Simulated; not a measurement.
**Run report: ZrPbO₃, single-point calculation (part 1 of 2)**

ZrPbO₃ (slab, 20 atoms in the cell), computed with DFT PBE, scalar-relativistic, plane waves, PAW, no spin polarisation.

The structure derives from an entry of the Crystallography Open Database. It belongs to a series of runs on one base structure; here: (1 1 1) slab cut from the bulk. Figures and captions count atoms from 1; the log counts them from 0 in places.

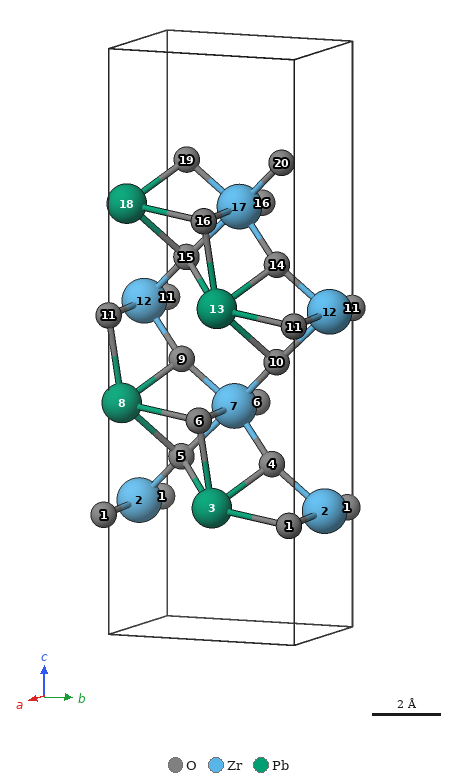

*The structure as given in the input (ball-and-stick view of the cell of the calculation, with the vacuum cut short, seen slightly off an axis; atoms are numbered from 1 in the order of the input). An atom can appear more than once, as a periodic image.*

Input file:
```yaml
crystal:
  lattice:
    - [4.2450664862, 0.0, 0.0]
    - [-0.11033278, 5.945433908, 0.0]
    - [0.0, 0.0, 25.4867128314]
  atoms:
    - { symbol: O, position: [0.0205389568, 0.9784843265, 0.2942709815] }
    - { symbol: Zr, position: [0.4952562266, 0.0054307422, 0.3004391272] }
    - { symbol: Pb, position: [0.9349176282, 0.5357837371, 0.3073870528] }
    - { symbol: O, position: [0.5390663549, 0.7349145087, 0.3529689074] }
    - { symbol: O, position: [0.5420874959, 0.2476228202, 0.3558778923] }
    - { symbol: O, position: [0.0077893661, 0.4879423504, 0.4108880236] }
    - { symbol: Zr, position: [0.482506636, 0.5148887661, 0.4170561692] }
    - { symbol: Pb, position: [0.9221680375, 0.045241761, 0.4240040949] }
    - { symbol: O, position: [0.5263167643, 0.2443725326, 0.4695859495] }
    - { symbol: O, position: [0.5293379052, 0.7570808441, 0.4724949344] }
    - { symbol: O, position: [0.9950397755, 0.9974003743, 0.5275050656] }
    - { symbol: Zr, position: [0.4697570454, 0.02434679, 0.5336732113] }
    - { symbol: Pb, position: [0.9094184469, 0.5546997849, 0.5406211369] }
    - { symbol: O, position: [0.5135671736, 0.7538305565, 0.5862029915] }
    - { symbol: O, position: [0.5165883146, 0.266538868, 0.5891119764] }
    - { symbol: O, position: [0.9822901848, 0.5068583982, 0.6441221077] }
    - { symbol: Zr, position: [0.4570074547, 0.5338048139, 0.6502902533] }
    - { symbol: Pb, position: [0.8966688563, 0.0641578088, 0.657238179] }
    - { symbol: O, position: [0.500817583, 0.2632885804, 0.7028200336] }
    - { symbol: O, position: [0.503838724, 0.7759968919, 0.7057290185] }
basis:
  ecutwfc: 420
kpoints:
  mp_grid: { grid: [6, 5, 1] }
hamiltonian:
  xc: pbe
scf:
  occupations: { method: gaussian, width: 0.05 }
output:
  forces: true
  stress: true
  eigenvalues: true
  write_density: true
  write_potential: true
  elf: true
  volumetric_format: npy
efield:
  axis: 3
  dipole_correction: true
  ramp_width: 0.04
```

Run on 2 threads of Arm Neoverse N1, 24 GiB of memory available, shared host.

Launch command:
```bash
dft run input.yaml --threads 2 --pin off --max-ram 5120MiB --backend cpu --events-out ev --progress --plain --runs-dir out
```

Output:
```
Engine: dft, aarch64-unknown-linux-gnu
Pseudopotentials: kind: paw
Pseudopotential: O, paw, valence charge 6, recommended cutoff 420 eV (normal), O.paw
Pseudopotential: Zr, paw, valence charge 12, recommended cutoff 420 eV (normal), Zr.paw
Pseudopotential: Pb, paw, valence charge 14, recommended cutoff 420 eV (normal), Pb.paw
Functional definition: PBE
  parameter kappa = 0.804
  parameter beta = 0.06672455060314922
  exchange = pbe_x(kappa = kappa, mu = beta*pi^2/3)
  correlation = pbe_c(beta = beta)
Crystal: 20 atoms, lattice volume = 643.253 Å³
Basis set: ecut = 420 eV, 12505 PW (Γ), exchange–correlation on 60×80×360 points (8 copies of the dense FFT grid, shifted against one another)
Bands: 108, of which v1, the nominal top of the filled ones, is band 88 counted from 1 (87 counted from 0)
Symmetry: 1 space group operations
Space group: P1 (ITA 1), of the structure as read, at distance tolerance 8.6e-5 Å
k-points: 16 of 30 (time reversal used)
Non-local potential: O, projectors of the file, l = 0: 2, l = 1: 2, l = 2: 1
Non-local potential: Zr, projectors of the file, l = 0: 3, l = 1: 2, l = 2: 2, l = 3: 2
Non-local potential: Pb, projectors of the file, l = 0: 2, l = 1: 2, l = 2: 2, l = 3: 2
PAW form: soft (Blöchl's): semilocal exchange-correlation on the pseudo side does not see the compensation charge
PAW one-centre angular grid: O, 110 points (default); XC on 64 Gauss nodes
PAW one-centre angular grid: Zr, 590 points (default); XC on 64 Gauss nodes
PAW one-centre angular grid: Pb, 590 points (default); XC on 64 Gauss nodes
Initial density: superposition of atomic densities (neutral atoms: chi_scale 0, normalization atom), corrected by the library's trained network
Initial wavefunctions: pseudopotential atomic-orbital guess
Functional: x = pbe(κ = 0.804, μ = 0.2195149727645171), c = pbe(β = 0.06672455060314922)
SCF iter   1: F=—  HF=-71182.401400 eV  |F-HF|=—  |Δ(HF+E_count)|=         —  Δρ=1.81e-2  dr2=2.58e1  ethr=1.77e-3  p=-0.653 e·Å  D=-1.84e-1 V/Å  ΔV_dip=4.68 eV  dr2_dipole=2.00e1  V_vac-E_F(+/−)=8.19/3.51 eV  ⟨swp⟩=8.3  Hψ=8770  notcnv=0  defer=53
efield: sawtooth ramp at fractional position 0.9800 (placed from the atoms, in the widest stretch of the axis that holds none; the zero of the levels goes with the place), width 0.0400; the density the first Hamiltonian is built on has a dipole p = -0.653 e·Å; the dipole correction subtracts the counter field D = -1.84e-1 V/Å, which shifts the + side's vacuum level by +4.68 eV against the − side's; the planar-averaged density in the ramp window peaks in size at 6.8e-6 e/Å³
preconditioner: auto → LDOS  [insulator: Δε(μ)=0.103 eV  Ē_g=12.525 eV  σ=0.050 eV  W_gap=0.67  n_scr=122 (ndim 8)  ℏωp=17.6 eV  f_vac=0.489  D(μ)=2.69/eV (n_scr^D=6)  ε∞_Penn≈3.0  β→1.0]
SCF iter   2: F=—  HF=-71187.640295 eV  |F-HF|=—  |Δ(HF+E_count)|=    5.24e0  Δρ=9.38e-2  dr2=6.99e2  ethr=1.77e-3  p=-1.022 e·Å  D=-2.87e-1 V/Å  ΔV_dip=7.33 eV  dr2_dipole=5.08e2  V_vac-E_F(+/−)=8.90/1.57 eV  ⟨swp⟩=2.9  Hψ=2746  notcnv=0  defer=224  recentre
SCF iter   3: F=—  HF=-71182.186008 eV  |F-HF|=—  |Δ(HF+E_count)|=    5.45e0  Δρ=1.45e-2  dr2=1.79e1  ethr=1.77e-3  p=-0.678 e·Å  D=-1.91e-1 V/Å  ΔV_dip=4.86 eV  dr2_dipole=1.40e1  V_vac-E_F(+/−)=8.22/3.35 eV  ⟨swp⟩=3.0  Hψ=2719  notcnv=0  defer=88
SCF iter   4: F=—  HF=-71182.025749 eV  |F-HF|=—  |Δ(HF+E_count)|=   1.60e-1  Δρ=1.09e-2  dr2=1.56e0  ethr=1.77e-3  p=-0.762 e·Å  D=-2.14e-1 V/Å  ΔV_dip=5.46 eV  dr2_dipole=7.81e-1  V_vac-E_F(+/−)=8.34/2.88 eV  ⟨swp⟩=1.2  Hψ=2009  notcnv=0  defer=138
SCF iter   5: F=—  HF=-71181.979400 eV  |F-HF|=—  |Δ(HF+E_count)|=   4.63e-2  Δρ=4.97e-3  dr2=3.84e-1  ethr=8.88e-4  p=-0.739 e·Å  D=-2.08e-1 V/Å  ΔV_dip=5.30 eV  dr2_dipole=1.83e-1  V_vac-E_F(+/−)=8.32/3.02 eV  ⟨swp⟩=1.0  Hψ=1504  notcnv=0  defer=182
SCF iter   6: F=—  HF=-71181.965517 eV  |F-HF|=—  |Δ(HF+E_count)|=   1.39e-2  Δρ=4.43e-3  dr2=1.74e0  ethr=2.18e-4  p=-0.743 e·Å  D=-2.09e-1 V/Å  ΔV_dip=5.32 eV  dr2_dipole=1.33e0  V_vac-E_F(+/−)=8.34/3.02 eV  ⟨swp⟩=2.0  Hψ=1608  notcnv=0  defer=224  recentre
SCF iter   7: F=—  HF=-71181.949557 eV  |F-HF|=—  |Δ(HF+E_count)|=   1.60e-2  Δρ=2.34e-3  dr2=4.36e-2  ethr=2.18e-4  p=-0.759 e·Å  D=-2.13e-1 V/Å  ΔV_dip=5.44 eV  dr2_dipole=2.68e-4  V_vac-E_F(+/−)=8.38/2.94 eV  ⟨swp⟩=1.0  Hψ=1568  notcnv=0  defer=224
SCF iter   8: F=—  HF=-71181.944864 eV  |F-HF|=—  |Δ(HF+E_count)|=   4.69e-3  Δρ=2.80e-3  dr2=1.07e-1  ethr=2.48e-5  p=-0.763 e·Å  D=-2.15e-1 V/Å  ΔV_dip=5.47 eV  dr2_dipole=6.21e-2  V_vac-E_F(+/−)=8.39/2.92 eV  ⟨swp⟩=1.9  Hψ=2117  notcnv=0  defer=222  recentre
SCF iter   9: F=—  HF=-71181.941690 eV  |F-HF|=—  |Δ(HF+E_count)|=   3.17e-3  Δρ=1.02e-3  dr2=8.19e-2  ethr=2.48e-5  p=-0.759 e·Å  D=-2.14e-1 V/Å  ΔV_dip=5.44 eV  dr2_dipole=6.02e-2  V_vac-E_F(+/−)=8.40/2.95 eV  ⟨swp⟩=1.7  Hψ=1969  notcnv=0  defer=220
SCF iter  10: F=—  HF=-71181.940916 eV  |F-HF|=—  |Δ(HF+E_count)|=   7.75e-4  Δρ=9.34e-4  dr2=1.02e-2  ethr=2.48e-5  p=-0.763 e·Å  D=-2.15e-1 V/Å  ΔV_dip=5.47 eV  dr2_dipole=3.81e-3  V_vac-E_F(+/−)=8.41/2.94 eV  ⟨swp⟩=1.6  Hψ=1514  notcnv=0  defer=220
SCF iter  11: F=—  HF=-71181.940647 eV  |F-HF|=—  |Δ(HF+E_count)|=   2.69e-4  Δρ=4.09e-4  dr2=7.90e-3  ethr=5.80e-6  p=-0.763 e·Å  D=-2.15e-1 V/Å  ΔV_dip=5.47 eV  dr2_dipole=5.72e-3  V_vac-E_F(+/−)=8.41/2.94 eV  ⟨swp⟩=1.2  Hψ=1574  notcnv=0  defer=218
SCF iter  12: F=—  HF=-71181.940739 eV  |F-HF|=—  |Δ(HF+E_count)|=   9.24e-5  Δρ=2.92e-4  dr2=1.68e-3  ethr=4.49e-6  p=-0.762 e·Å  D=-2.14e-1 V/Å  ΔV_dip=5.47 eV  dr2_dipole=8.01e-4  V_vac-E_F(+/−)=8.41/2.94 eV  ⟨swp⟩=1.0  Hψ=1506  notcnv=0  defer=218
SCF iter  13: F=—  HF=-71181.940756 eV  |F-HF|=—  |Δ(HF+E_count)|=   1.68e-5  Δρ=1.79e-4  dr2=5.29e-4  ethr=9.52e-7  p=-0.762 e·Å  D=-2.14e-1 V/Å  ΔV_dip=5.46 eV  dr2_dipole=1.96e-4  V_vac-E_F(+/−)=8.41/2.95 eV  ⟨swp⟩=1.6  Hψ=1630  notcnv=0  defer=218
SCF iter  14: F=—  HF=-71181.940796 eV  |F-HF|=—  |Δ(HF+E_count)|=   4.06e-5  Δρ=1.18e-4  dr2=1.42e-4  ethr=3.01e-7  p=-0.762 e·Å  D=-2.14e-1 V/Å  ΔV_dip=5.46 eV  dr2_dipole=6.78e-6  V_vac-E_F(+/−)=8.41/2.95 eV  ⟨swp⟩=1.9  Hψ=1798  notcnv=0  defer=218
SCF iter  15: F=—  HF=-71181.940809 eV  |F-HF|=—  |Δ(HF+E_count)|=   1.22e-5  Δρ=7.80e-5  dr2=6.10e-5  ethr=8.06e-8  p=-0.762 e·Å  D=-2.14e-1 V/Å  ΔV_dip=5.46 eV  dr2_dipole=7.43e-7  V_vac-E_F(+/−)=8.41/2.95 eV  ⟨swp⟩=1.4  Hψ=1589  notcnv=0  defer=218
SCF iter  16: F=—  HF=-71181.940492 eV  |F-HF|=—  |Δ(HF+E_count)|=   3.16e-4  Δρ=3.70e-5  dr2=1.35e-5  ethr=3.46e-8  p=-0.762 e·Å  D=-2.14e-1 V/Å  ΔV_dip=5.46 eV  dr2_dipole=5.29e-8  V_vac-E_F(+/−)=8.41/2.95 eV  ⟨swp⟩=1.9  Hψ=1944  notcnv=0  defer=218
SCF iter  17: F=—  HF=-71181.940497 eV  |F-HF|=—  |Δ(HF+E_count)|=   4.65e-6  Δρ=2.07e-5  dr2=4.31e-6  ethr=7.69e-9  p=-0.762 e·Å  D=-2.14e-1 V/Å  ΔV_dip=5.46 eV  dr2_dipole=2.23e-7  V_vac-E_F(+/−)=8.41/2.95 eV  ⟨swp⟩=2.0  Hψ=1935  notcnv=0  defer=218
SCF iter  18: F=—  HF=-71181.940499 eV  |F-HF|=—  |Δ(HF+E_count)|=   2.14e-6  Δρ=9.65e-6  dr2=8.89e-7  ethr=2.45e-9  p=-0.762 e·Å  D=-2.14e-1 V/Å  ΔV_dip=5.46 eV  dr2_dipole=2.59e-9  V_vac-E_F(+/−)=8.41/2.95 eV  ⟨swp⟩=2.0  Hψ=2147  notcnv=0  defer=218
SCF iter  19: F=—  HF=-71181.940500 eV  |F-HF|=—  |Δ(HF+E_count)|=   4.09e-7  Δρ=6.46e-6  dr2=4.57e-7  ethr=5.05e-10  p=-0.762 e·Å  D=-2.14e-1 V/Å  ΔV_dip=5.46 eV  dr2_dipole=6.91e-8  V_vac-E_F(+/−)=8.41/2.95 eV  ⟨swp⟩=2.0  Hψ=2306  notcnv=0  defer=218
SCF iter  20: F=—  HF=-71181.940500 eV  |F-HF|=—  |Δ(HF+E_count)|=   1.66e-7  Δρ=4.78e-6  dr2=2.32e-7  ethr=2.59e-10  p=-0.762 e·Å  D=-2.14e-1 V/Å  ΔV_dip=5.46 eV  dr2_dipole=3.92e-8  V_vac-E_F(+/−)=8.41/2.95 eV  ⟨swp⟩=2.0  Hψ=2127  notcnv=0  defer=218
SCF iter  21: F=-71181.940500 eV  HF=-71181.940500 eV  |F-HF|=1.76e-7  |Δ(HF+E_count)|=   2.14e-8  Δρ=2.67e-6  dr2=7.17e-8  ethr=5.68e-11  p=-0.762 e·Å  D=-2.14e-1 V/Å  ΔV_dip=5.46 eV  dr2_dipole=3.57e-9  V_vac-E_F(+/−)=8.41/2.95 eV  ⟨swp⟩=19.2  Hψ=16085  notcnv=0
SCF 1 converged in 21 iterations: F = -71181.940500 eV  dr2 = 7.17e-8
  greatest PAW one-centre occupation: 0.996 electrons in one spin orbital (limit 2), on the Zr atom at site 1 (counted from 0), in its partial waves of l = 0
```

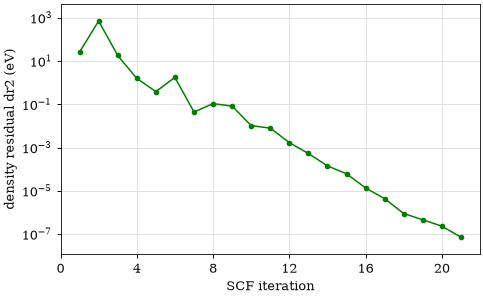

*Convergence of the self-consistent field: density residual dr2 against the SCF iteration.*

The residual falls unevenly and jumps up by a factor of two or more 3 times on the way down.

```
WARN: The output density's exchange-correlation potential varies sharply where the density is thin. Do not read a vacuum level from v_tot or v_xc, or from such a field of the output density. On a cell that repeats whose density bears no net charge and no dipole along the vacuum's axis use v_es (v_loc + v_h of the components); under efield.dipole_correction with no amplitude use v_es + v_field, which holds any external_charges[].barrier, or the levels of the report's work_function block, which leave it out; under a non-zero efield.amplitude the vacuum is tilted and has no level; on a cell that repeats and bears such a dipole with no correction it is tilted too, and efield.dipole_correction with no amplitude gives each side of its ramp a level where efield: is served; in a cell that repeats whose density bears a net charge (total_charge, or a fill off its count) it is curved and has none; of a slab under crystal.periodic whose density bears no net charge use v_es, which has a level on each side, short of where the two are joined; of another it falls or rises all the way out and has none; of a slab beside external_charges read slab_vacuum_level instead, which it has where they leave it neutral. The grid or the basis barely resolves most such structure, and the values can differ between equally converged runs; as a rule a tighter scf.convergence.dr2_threshold does not remove it. Where the density itself ripples (under the LDA too) a higher basis.ecutwfc lessens it. The files hold the spikes' plane waves up to the density's cutoff. Files: v_tot_of_output_density and the like, and their columns of v_z.tsv (output.write_potential); v_xc_of_output_density and the like, and their columns of v_comp_z.tsv (output.write_potential_components). Measured: with its Gaussian average of σ = 0.25 Å subtracted twice, the exchange-correlation potential is over 0.1 eV at 127 of the grid points where the equally averaged density (valence and model cores) is under 1e-3 e/Å³, and 0.219 eV at the most among them, at an averaged density of 3.3e-7 e/Å³. The input density's (outcome.potential() and, of a run that writes arrays, v_tot and v_xc) is over 0.1 eV, so measured, at 759 points of its own thin density, 0.188 eV at the most. See output.write_potential in the manual, Limitations
SCF converged after 21 iterations
Free energy (F): -71181.940500 eV
Harris-Foulkes:  -71181.940500 eV  (|F-HF|=1.76e-7)
Internal energy: -71181.918672 eV  (E = F + TS)
E sigma→0 (E₀):  -71181.929586 eV
Entropy (-TS):   -0.021828 eV (-1.091 meV/atom)
Fermi energy:    1.755536 eV
Dipole field:    D = -0.214245 V/Å  (p = -0.761607 e·Å, saw-weighted, corrected)
Work function:   Φ+ = 8.4077 eV   Φ− = 2.9472 eV
Levels:          The Fermi level and band energies are counted from a zero that moves with the ramp; work functions are not
--- Per-component energies (eV) ---
  E_band       = -2100.249125
  E_kinetic    = 4566.101812
  E_local      = -147325.043152  (includes V_loc(G=0)·N_el)
  E_nonlocal   = 2281.828231
  E_hartree    = 71434.435473
  E_xc         = -2415.516079
  E_vxc        = -2421.991948  (∫ρ·V_xc dr)
  E_paw        = -55317.502844  (= ΣΔE_a)
  E_vpaw       = -2061.976673  (= ΣTr[D̂ρ^β])
  E_aug_tail   = 0.029103  (compensation charges beyond the density's cutoff)
  E_efield     = 0.081585  (sawtooth field / dipole correction)
  E_vefield    = -8.046659  (∫n·V_field dr)
  E_ewald      = 55593.667199
  E_smearing   = -0.021828  (= −TS)
  E_closure    = -0.000000  (closes the sum)
  Σ components = -71181.940500   (vs F -71181.940500, Δ=0.00e0)
```

The PBE single point behind this (20 atoms in its input) took 4.3 min (wall time) on 2 threads of Arm Neoverse N1. The machine was shared, and the program was a development build.
